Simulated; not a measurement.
# X-ray emission from the valence band of FeS₂

FeS₂, cubic, space group Pa3̄ (No. 205), with a = 5.418 Å. An RPBE calculation by the program (a plane-wave cutoff of 420 eV and 4 × 4 × 4 k-points); the density of states was taken on 8 × 8 × 8 k-points. Each emission line was made from the density of states around the emitting atom, broadened by 0.5 eV (Gaussian, full width), by the core hole's lifetime and by 0.03 eV more for each eV of depth, for the lifetime of the hole that is left in the band, without transition matrix elements; energies count from the valence-band top, not from the core level.

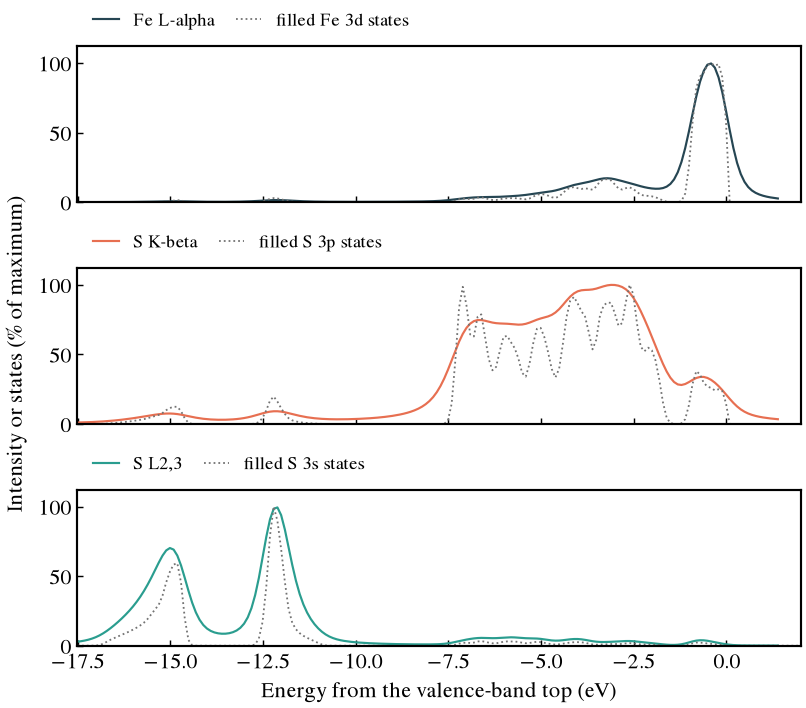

Maxima of at least 15 % of a line's height: Fe L-alpha at −3.2 eV (17 %) and −0.4 eV (100 %); S K-beta at −6.7 eV (75 %), −3.1 eV (100 %) and −0.6 eV (34 %); S L2,3 at −15.0 eV (70 %) and −12.1 eV (100 %). Each line shows only some of the states around its own atom: Fe L-alpha the d states of Fe; S K-beta the p states of S; S L2,3 the s and d states of S (this run's projection holds S 3s alone).

Run time: 22 s on 4 threads of Intel Xeon Platinum 8581C at 2.30GHz (Emerald Rapids), shared host (SCF, bands and DOS, RPBE, spin-polarised, FeS2, 12 atoms, k-mesh 4×4×4, cutoff 420 eV, dense mesh 8×8×8).
